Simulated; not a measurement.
**Al$_{18}$Si: single-point calculation**

Al$_{18}$Si (slab, 19 atoms in the cell), computed with DFT PBE+D3(BJ), scalar-relativistic, plane waves, PAW, PAW set soft_1, no spin polarisation.

The structure derives from a Materials Project entry. Figures and captions count atoms from 1; the log counts them from 0 in places.

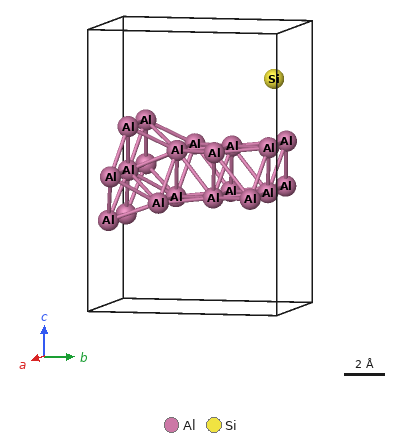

*The input geometry (ball-and-stick view of the cell of the calculation, with the vacuum cut short, seen slightly off an axis). An atom can appear more than once, as a periodic image.*

Input
```yaml
crystal:
  lattice:
    - [5.6288445223, 0.0, 0.0]
    - [-1.4072111306, 9.557074901, 0.0]
    - [0.0, 0.0, 22.2039053212]
  atoms:
    - { symbol: Al, position: [0.2662603469, 0.0650413877, 0.1801484893] }
    - { symbol: Al, position: [0.7662603469, 0.0650413877, 0.1801484893] }
    - { symbol: Al, position: [0.3355354915, 0.3421419659, 0.2243742666] }
    - { symbol: Al, position: [0.8355354915, 0.3421419659, 0.2243742666] }
    - { symbol: Al, position: [0.1493905204, 0.5975620815, 0.2332194219] }
    - { symbol: Al, position: [0.6493905204, 0.5975620815, 0.2332194219] }
    - { symbol: Al, position: [0.4632455493, 0.8529821972, 0.2420645774] }
    - { symbol: Al, position: [0.9632455493, 0.8529821972, 0.2420645774] }
    - { symbol: Al, position: [0.0317356338, 0.1259632342, 0.2882318169] }
    - { symbol: Al, position: [0.5317356338, 0.1259632342, 0.2882318169] }
    - { symbol: Al, position: [0.0992832813, 0.397807908, 0.3382532408] }
    - { symbol: Al, position: [0.5992832813, 0.397807908, 0.3382532408] }
    - { symbol: Al, position: [0.4111697582, 0.6531334834, 0.3449408052] }
    - { symbol: Al, position: [0.9111697582, 0.6531334834, 0.3449408052] }
    - { symbol: Al, position: [0.224403489, 0.90566892, 0.3530952724] }
    - { symbol: Al, position: [0.724403489, 0.90566892, 0.3530952724] }
    - { symbol: Al, position: [0.2954191356, 0.1744405693, 0.3965025609] }
    - { symbol: Al, position: [0.7954191356, 0.1744405693, 0.3965025609] }
    - { symbol: Si, position: [0.6704191356, 0.9244405693, 0.5090953667] }
basis:
  ecutwfc: 420
kpoints:
  mp_grid: { grid: [5, 3, 1] }
hamiltonian:
  xc: pbe
  pseudopotentials: { kind: paw, paw: { folder: soft_1 } }
  dispersion: d3bj
scf:
  occupations: { method: gaussian, width: 0.1 }
output:
  forces: true
  eigenvalues: true
  write_density: true
  write_potential: true
  elf: true
  volumetric_format: npy
efield:
  axis: 3
  dipole_correction: true
  ramp_width: 0.04
```

Command:
```bash
dft run input.yaml --threads 1 --pin off --max-ram 3072MiB --backend cpu --events-out ev --progress --plain --runs-dir out
```

The program's output
```
Engine: dft, aarch64-unknown-linux-gnu
Pseudopotentials: kind: paw
Pseudopotential: Al, paw, valence charge 3, recommended cutoff 420 eV (normal), [file]
Pseudopotential: Si, paw, valence charge 4, recommended cutoff 420 eV (normal), [file]
Functional definition: PBE
  parameter kappa = 0.804
  parameter beta = 0.06672455060314922
  exchange = pbe_x(kappa = kappa, mu = beta*pi^2/3)
  correlation = pbe_c(beta = beta)
Crystal: 19 atoms, lattice volume = 1194.465 Å³
Basis set: ecut = 420 eV, 23335 PW (Γ), exchange–correlation on 80×144×300 points (8 copies of the dense FFT grid, shifted against one another)
Bands: 48, of which v1, the nominal top of the filled ones, is band 29 counted from 1 (28 counted from 0)
Symmetry: 1 space group operations
Space group: P1 (ITA 1), of the structure as read, at distance tolerance 1.1e-4 Å
k-points: 8 of 15 (time reversal used)
Non-local potential: Al, projectors of the file, l = 0: 2, l = 1: 2, l = 2: 1
Non-local potential: Si, projectors of the file, l = 0: 2, l = 1: 2, l = 2: 1
PAW form: soft (Blöchl's): semilocal exchange-correlation on the pseudo side does not see the compensation charge
PAW one-centre angular grid: Al, 110 points (default); XC on 64 Gauss nodes
PAW one-centre angular grid: Si, 110 points (default); XC on 64 Gauss nodes
Initial wavefunctions: pseudopotential atomic-orbital guess
Functional: x = pbe(κ = 0.804, μ = 0.2195149727645171), c = pbe(β = 0.06672455060314922)
SCF iter   1: F=—  HF=-10310.384661 eV  |F-HF|=—  |Δ(HF+E_count)|=         —  Δρ=1.77e-2  dr2=3.98e1  ethr=3.10e-3  p=-0.000 e·Å  D=-4.97e-9 V/Å  ΔV_dip=0.00 eV  dr2_dipole=4.63e0  V_vac-E_F(+/−)=6.05/6.05 eV  ⟨swp⟩=8.8  Hψ=2436  notcnv=0
efield: sawtooth ramp at fractional position 0.8246 (placed from the atoms, in the widest stretch of the axis that holds none; the zero of the levels goes with the place), width 0.0400; the density the first Hamiltonian is built on has a dipole p = -0.000 e·Å; the dipole correction subtracts the counter field D = -4.97e-9 V/Å, which shifts the + side's vacuum level by +0.00 eV against the − side's; the planar-averaged density in the ramp window peaks in size at 6.9e-9 e/Å³
preconditioner: auto → LDOS  [metal: Δε(μ)=0.066 eV  Ē_g=6.031 eV  σ=0.100 eV  W_gap=0.35  n_scr=98 (ndim 8)  ℏωp=8.2 eV  f_vac=0.538  D(μ)=11.83/eV (n_scr^D=44)  β→1.0]
SCF iter   2: F=—  HF=-10309.670795 eV  |F-HF|=—  |Δ(HF+E_count)|=   7.14e-1  Δρ=2.25e-2  dr2=7.72e1  ethr=3.10e-3  p=0.536 e·Å  D=8.12e-2 V/Å  ΔV_dip=-1.80 eV  dr2_dipole=2.53e1  V_vac-E_F(+/−)=3.01/4.81 eV  ⟨swp⟩=4.6  Hψ=938  notcnv=0  defer=80  recentre
SCF iter   3: F=—  HF=-10306.610954 eV  |F-HF|=—  |Δ(HF+E_count)|=    3.06e0  Δρ=9.93e-3  dr2=1.49e1  ethr=3.10e-3  p=-0.033 e·Å  D=-5.05e-3 V/Å  ΔV_dip=0.11 eV  dr2_dipole=3.22e0  V_vac-E_F(+/−)=5.08/4.97 eV  ⟨swp⟩=3.8  Hψ=764  notcnv=0  defer=80
SCF iter   4: F=—  HF=-10305.400678 eV  |F-HF|=—  |Δ(HF+E_count)|=    1.21e0  Δρ=2.08e-3  dr2=3.23e-1  ethr=3.10e-3  p=0.059 e·Å  D=8.98e-3 V/Å  ΔV_dip=-0.20 eV  dr2_dipole=1.16e-1  V_vac-E_F(+/−)=4.14/4.34 eV  ⟨swp⟩=3.0  Hψ=638  notcnv=0  defer=79
SCF iter   5: F=—  HF=-10305.387389 eV  |F-HF|=—  |Δ(HF+E_count)|=   1.33e-2  Δρ=7.63e-4  dr2=1.58e-2  ethr=5.57e-4  p=0.006 e·Å  D=9.62e-4 V/Å  ΔV_dip=-0.02 eV  dr2_dipole=2.83e-3  V_vac-E_F(+/−)=4.14/4.16 eV  ⟨swp⟩=2.6  Hψ=533  notcnv=0  defer=82
SCF iter   6: F=—  HF=-10305.390275 eV  |F-HF|=—  |Δ(HF+E_count)|=   2.89e-3  Δρ=3.26e-4  dr2=8.11e-3  ethr=2.73e-5  p=-0.003 e·Å  D=-4.21e-4 V/Å  ΔV_dip=0.01 eV  dr2_dipole=2.02e-3  V_vac-E_F(+/−)=4.14/4.13 eV  ⟨swp⟩=2.0  Hψ=502  notcnv=0  defer=82
SCF iter   7: F=—  HF=-10305.390642 eV  |F-HF|=—  |Δ(HF+E_count)|=   3.67e-4  Δρ=1.21e-4  dr2=5.89e-4  ethr=1.40e-5  p=-0.002 e·Å  D=-2.66e-4 V/Å  ΔV_dip=0.01 eV  dr2_dipole=8.41e-5  V_vac-E_F(+/−)=4.13/4.13 eV  ⟨swp⟩=1.0  Hψ=302  notcnv=0  defer=82
SCF iter   8: F=—  HF=-10305.390718 eV  |F-HF|=—  |Δ(HF+E_count)|=   7.64e-5  Δρ=5.60e-5  dr2=2.55e-4  ethr=1.02e-6  p=-0.001 e·Å  D=-1.91e-4 V/Å  ΔV_dip=0.00 eV  dr2_dipole=6.46e-5  V_vac-E_F(+/−)=4.13/4.13 eV  ⟨swp⟩=2.1  Hψ=505  notcnv=0  defer=82
SCF iter   9: F=—  HF=-10305.390725 eV  |F-HF|=—  |Δ(HF+E_count)|=   7.00e-6  Δρ=2.64e-5  dr2=3.11e-5  ethr=4.40e-7  p=-0.002 e·Å  D=-2.69e-4 V/Å  ΔV_dip=0.01 eV  dr2_dipole=1.26e-6  V_vac-E_F(+/−)=4.13/4.13 eV  ⟨swp⟩=1.0  Hψ=302  notcnv=0  defer=82
SCF iter  10: F=—  HF=-10305.390729 eV  |F-HF|=—  |Δ(HF+E_count)|=   3.84e-6  Δρ=1.50e-5  dr2=1.64e-5  ethr=5.35e-8  p=-0.002 e·Å  D=-3.16e-4 V/Å  ΔV_dip=0.01 eV  dr2_dipole=3.18e-6  V_vac-E_F(+/−)=4.13/4.12 eV  ⟨swp⟩=2.2  Hψ=564  notcnv=0  defer=82
SCF iter  11: F=—  HF=-10305.390729 eV  |F-HF|=—  |Δ(HF+E_count)|=   2.23e-7  Δρ=4.75e-6  dr2=1.42e-6  ethr=2.83e-8  p=-0.002 e·Å  D=-3.08e-4 V/Å  ΔV_dip=0.01 eV  dr2_dipole=2.18e-7  V_vac-E_F(+/−)=4.13/4.12 eV  ⟨swp⟩=1.2  Hψ=305  notcnv=0  defer=82
SCF iter  12: F=-10305.390729 eV  HF=-10305.390729 eV  |F-HF|=6.00e-11  |Δ(HF+E_count)|=   6.03e-8  Δρ=8.07e-7  dr2=3.19e-8  ethr=1.72e-10  p=-0.002 e·Å  D=-3.07e-4 V/Å  ΔV_dip=0.01 eV  dr2_dipole=5.68e-9  V_vac-E_F(+/−)=4.13/4.12 eV  ⟨swp⟩=29.9  Hψ=4416  notcnv=0
SCF 1 converged in 12 iterations: F = -10305.390729 eV  dr2 = 3.19e-8
  greatest PAW one-centre occupation: 0.748 electrons in one spin orbital (limit 2), on the Si atom at site 18 (counted from 0), in its partial waves of l = 0
```

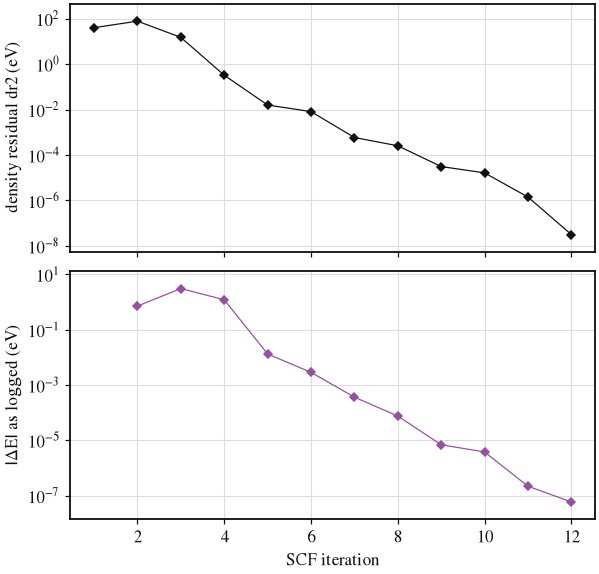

*Convergence of the self-consistent field: density residual dr2 and size of the energy change against the SCF iteration.*

The residual falls almost steadily, with no more than small rises.

```
WARN: The output density's exchange-correlation potential varies sharply where the density is thin. Do not read a vacuum level from v_tot or v_xc, or from such a field of the output density. On a cell that repeats whose density bears no net charge and no dipole along the vacuum's axis use v_es (v_loc + v_h of the components); under efield.dipole_correction with no amplitude use v_es + v_field, which holds any external_charges[].barrier, or the levels of the report's work_function block, which leave it out; under a non-zero efield.amplitude the vacuum is tilted and has no level; on a cell that repeats and bears such a dipole with no correction it is tilted too, and efield.dipole_correction with no amplitude gives each side of its ramp a level where efield: is served; in a cell that repeats whose density bears a net charge (total_charge, or a fill off its count) it is curved and has none; of a slab under crystal.periodic whose density bears no net charge use v_es, which has a level on each side, short of where the two are joined; of another it falls or rises all the way out and has none; of a slab beside external_charges read slab_vacuum_level instead, which it has where they leave it neutral. The grid or the basis barely resolves most such structure, and the values can differ between equally converged runs; as a rule a tighter scf.convergence.dr2_threshold does not remove it. Where the density itself ripples (under the LDA too) a higher basis.ecutwfc lessens it. The files hold the spikes' plane waves up to the density's cutoff. Files: v_tot_of_output_density and the like, and their columns of v_z.tsv (output.write_potential); v_xc_of_output_density and the like, and their columns of v_comp_z.tsv (output.write_potential_components). Measured: with its Gaussian average of σ = 0.25 Å subtracted twice, the exchange-correlation potential is over 0.1 eV at 96 of the grid points where the equally averaged density (valence and model cores) is under 1e-3 e/Å³, and 0.182 eV at the most among them, at an averaged density of 9.5e-4 e/Å³. The input density's (outcome.potential() and, of a run that writes arrays, v_tot and v_xc) is over 0.1 eV, so measured, at 94 points of its own thin density, 0.182 eV at the most. See output.write_potential in the manual, Limitations
SCF converged after 12 iterations
Free energy (F): -10305.390729 eV
Harris-Foulkes:  -10305.390729 eV  (|F-HF|=6.00e-11)
Internal energy: -10305.335784 eV  (E = F + TS)
E sigma→0 (E₀):  -10305.363256 eV
Entropy (-TS):   -0.054945 eV (-2.892 meV/atom)
Fermi energy:    -0.882810 eV
Dipole field:    D = -0.000266 V/Å  (p = -0.001753 e·Å, saw-weighted, corrected)
Work function:   Φ+ = 4.1302 eV   Φ− = 4.1243 eV
Levels:          The Fermi level and band energies are counted from a zero that moves with the ramp; work functions are not
--- Per-component energies (eV) ---
  E_band       = -283.195091
  E_kinetic    = 408.789020
  E_local      = -10177.924245  (includes V_loc(G=0)·N_el)
  E_nonlocal   = 205.243772
  E_hartree    = 4943.119675
  E_xc         = -712.765764
  E_vxc        = -542.731103  (∫ρ·V_xc dr)
  E_paw        = -8958.769918  (= ΣΔE_a)
  E_vpaw       = -62.787864  (= ΣTr[D̂ρ^β])
  E_aug_tail   = 0.000009  (compensation charges beyond the density's cutoff)
  E_efield     = 0.000000  (sawtooth field / dipole correction)
  E_vefield    = -0.013835  (∫n·V_field dr)
  E_ewald      = 3990.801985
  E_disp       = -3.830319  (pairwise vdW)
  E_smearing   = -0.054945  (= −TS)
  E_closure    = 0.000000  (closes the sum)
  Σ components = -10305.390729   (vs F -10305.390729, Δ=0.00e0)
--- Forces (eV/Å), atoms counted from 1 ---
  atom   1  Al    -0.00754340     0.14262141     0.06135522
  atom   2  Al     0.00222657     0.22031228     0.04211530
  atom   3  Al     0.00548600     0.06718679     0.07677099
  atom   4  Al    -0.00691938     0.03477096     0.06107514
  atom   5  Al     0.01594194    -0.05474194    -0.05017730
  atom   6  Al    -0.00114787    -0.10296316    -0.00830187
  atom   7  Al    -0.04314040    -0.17681539    -0.01361411
  atom   8  Al     0.01216084    -0.14949756    -0.07792006
  atom   9  Al    -0.01050919    -0.04271676     0.04630228
  atom  10  Al     0.01180293    -0.03989721     0.06283131
  atom  11  Al     0.00895697     0.02586919     0.02216686
  atom  12  Al    -0.00397281    -0.00419848     0.03410268
  atom  13  Al    -0.05694365    -0.02266527     0.06038202
  atom  14  Al     0.06322259    -0.02977191     0.03663613
  atom  15  Al     0.03863940    -0.09706227     0.19250087
  atom  16  Al    -0.03408068    -0.15829250     0.68274000
  atom  17  Al     0.01204319    -0.02533200     0.17518127
  atom  18  Al    -0.01823636    -0.27357905     0.67108685
  atom  19  Si     0.01201460     0.68677468    -2.07524408
  max |Σ_I F_I| component: 1.05e-5 eV/Å
--- Band table (eV; the first three rows and the last of 8) ---
  k-point 0: bands = ["-11.1333", "-9.5421", "-9.4389", "-8.8731", "-7.5861", "-6.9793", "-6.9102", "-6.4967", "-6.4586", "-5.7089", "-5.5537", "-5.5136", "-4.8648", "-4.6890", "-4.3843", "-4.2704", "-4.2426", "-4.0088", "-3.3539", "-3.1751", "-3.1194", "-2.9721", "-2.7345", "-2.4534", "-2.0243", "-1.8796", "-1.7919", "-1.4654", "-1.4245", "-1.3115", "-1.0074", "-0.8709", "-0.3589", "-0.3476", "0.0859", "0.4024", "0.7078", "0.8021", "0.8449", "1.0619", "1.1956", "1.2958", "1.3447", "1.6065", "1.6336", "1.7981", "2.0614", "2.1832"]
  k-point 1: bands = ["-10.9813", "-10.3400", "-8.8136", "-8.2757", "-7.7352", "-7.4904", "-6.7031", "-6.5545", "-6.3531", "-5.9287", "-5.8775", "-5.3650", "-5.2219", "-4.7299", "-4.3662", "-4.2293", "-4.2023", "-3.7243", "-3.5538", "-3.2873", "-3.0625", "-2.8157", "-2.4828", "-2.2359", "-2.0964", "-2.0225", "-1.3610", "-1.2526", "-1.1053", "-0.8650", "-0.7320", "-0.5805", "-0.3973", "-0.2629", "-0.1356", "-0.0531", "0.0153", "0.2380", "0.5207", "0.6775", "0.9901", "1.1497", "1.4779", "1.5572", "1.6717", "1.9820", "2.1274", "2.5350"]
  k-point 2: bands = ["-10.9440", "-9.4665", "-9.1400", "-8.6902", "-8.1391", "-7.5581", "-7.1271", "-6.9008", "-6.6197", "-5.9701", "-5.8429", "-5.3496", "-4.8936", "-4.5653", "-4.4937", "-4.2970", "-3.8149", "-3.5837", "-3.2090", "-3.1658", "-2.7745", "-2.6887", "-2.5974", "-2.3923", "-2.3438", "-1.8504", "-1.7306", "-1.2549", "-1.0100", "-0.9077", "-0.7200", "-0.6277", "-0.4473", "-0.1245", "-0.0659", "0.1909", "0.2623", "0.4896", "0.7127", "0.9595", "1.1840", "1.3652", "1.8102", "1.8686", "2.1763", "2.2706", "2.3865", "2.5075"]
  k-point 7: bands = ["-10.3149", "-9.3931", "-9.2251", "-8.8675", "-8.1431", "-7.9400", "-7.5351", "-7.0601", "-6.7634", "-6.2104", "-5.9383", "-5.7885", "-5.6091", "-5.3372", "-4.7325", "-4.0756", "-3.5144", "-3.2547", "-3.1142", "-2.9426", "-2.4848", "-2.3463", "-2.2684", "-2.0811", "-1.7099", "-1.4253", "-0.8317", "-0.7665", "-0.7137", "-0.6556", "-0.4747", "-0.3533", "-0.0560", "0.1846", "0.3131", "0.4486", "0.5010", "0.6201", "0.7207", "1.0060", "1.3068", "1.5862", "1.6400", "1.7127", "1.8715", "1.9609", "2.4309", "2.4988"]
```

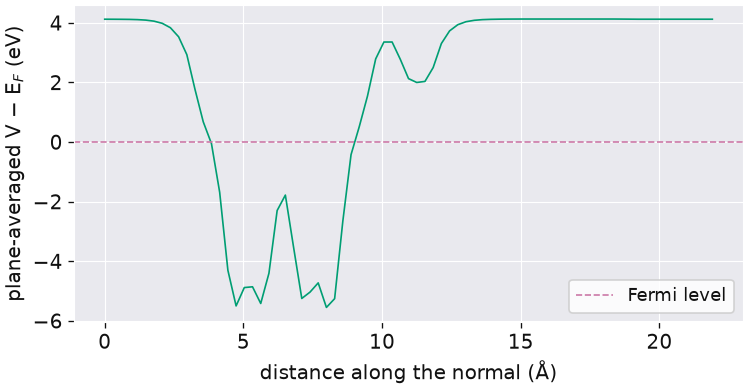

*Plane average of the electrostatic potential energy of an electron across the cell, from the Fermi level.*

The vacuum level lies 4.13 eV above the Fermi level.

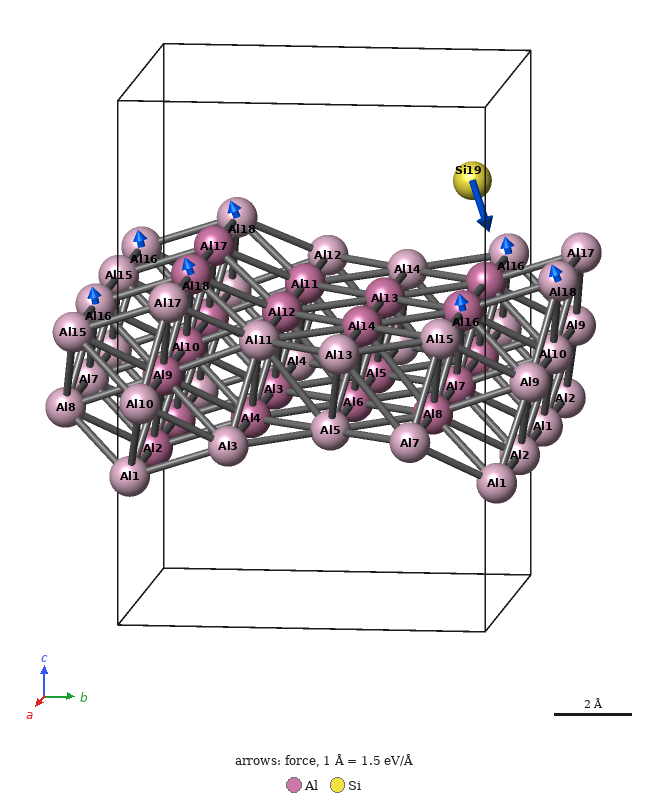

*Forces on the atoms as blue arrows (ball-and-stick view of the cell of the calculation, with the vacuum cut short, seen slightly off an axis; neighbours outside the cell are drawn fainter; atoms are numbered from 1 in the order of the input); the smallest are left out.*

The largest act on Si19 (2.19 eV/Å); Al18 (0.72 eV/Å); Al16 (0.70 eV/Å). The geometry is not a stationary point of this energy.

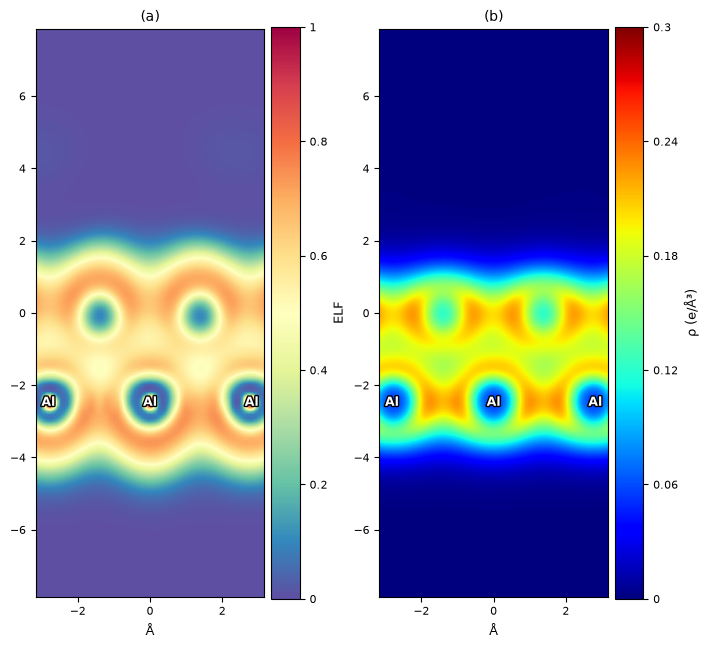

*(a) electron localisation function; (b) valence pseudo-density on the (010) plane of the calculation cell, a cut from vacuum to vacuum.*

Al–Al (2.81 Å): ρ is about 0.21 e/Å³ halfway; the ELF peaks at about 0.70 between the atoms. Al–Al (2.81 Å): ρ at the midpoint is about 0.21 e/Å³; the ELF peaks at about 0.70 between the atoms. The density dies away to nearly zero in the vacuum. The fields are those of the smooth PAW valence density.

Results in brief

```tsv
quantity	value
outcome	converged
electrons treated	58
free energy	−10305.3907 eV
work function, top face	4.13 eV
work function, bottom face	4.12 eV
Fermi energy	−0.883 eV
gap on the k-point mesh	none (metallic)
work function (upper face)	4.13 eV
largest force (length of the vector)	2.186 eV/Å
hardware	1 thread of Arm Neoverse V2, 24 GiB of memory available, shared host
wall time	68 s
peak memory	1.1 GiB
```

Remarks

Warnings of the run: the exchange-correlation potential is rough where the density is thin.
